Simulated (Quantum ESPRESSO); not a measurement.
# XANES of AlRh at the Al L₃ edge

AlRh (space group Pm3̄m, No. 221), with a = 2.977 Å. The nearest neighbours of the Al atom in question are eight Rh at 2.58 Å and six Al at 2.98 Å. Quantum ESPRESSO's XSpectra gave the spectrum, with PBEsol and dipole transitions into the empty bands. One of the 16 atoms of the repeated cell carries a core hole, and the excited electron sits in the lowest empty state. The lines are broadened by a Lorentzian of 0.4 eV half width that widens to 1.75 eV at 25 eV.

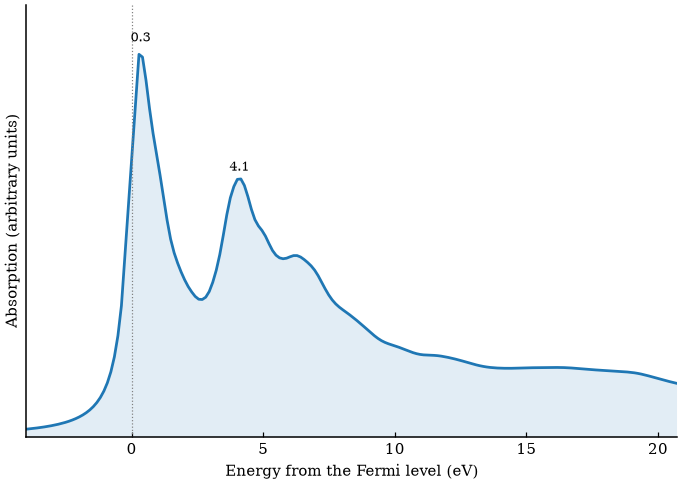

**At what energy does the absorption peak in the range shown?** 0.3 eV above the Fermi level.

**Which states does this edge probe?** An L₃ edge shows transitions from the 2p level into empty d and, weakly, s states on the absorbing atom.

**Where does the second highest maximum lie, and how high is it beside the highest?** At 4.1 eV, with 67 % of the height.

Only the L₃ part is shown: the L₂ edge, which overlaps it in a measured spectrum, isn't added. The cell is small for a core hole: its images are 6.0 Å away. The structure is taken as given: this run doesn't tell whether it is the form that the compound takes at room conditions.

Unless a measurement is named, the values are calculated.

Measured cost of the runs behind these results (PBEsol, AlRh, cutoff 53 Ry), all on 4 MPI ranks of Intel Xeon 6975P-C (Granite Rapids), shared host:

| program | run | atoms | k-mesh | core hole | wall time |
| --- | --- | --- | --- | --- | --- |
| Quantum ESPRESSO's pw.x | SCF | 2 | 9×9×9 | – | 4 s |
| Quantum ESPRESSO's pw.x | SCF | 16 | 4×4×4 | XCH | 52 s |
| Quantum ESPRESSO's xspectra.x | absorption spectrum | 16 | 5×5×5 | XCH | 12 min |

Each time is that of one step. Some steps read the files of earlier runs, which need not all be listed here.

[This study's Quantum ESPRESSO runs used version 7.5.]
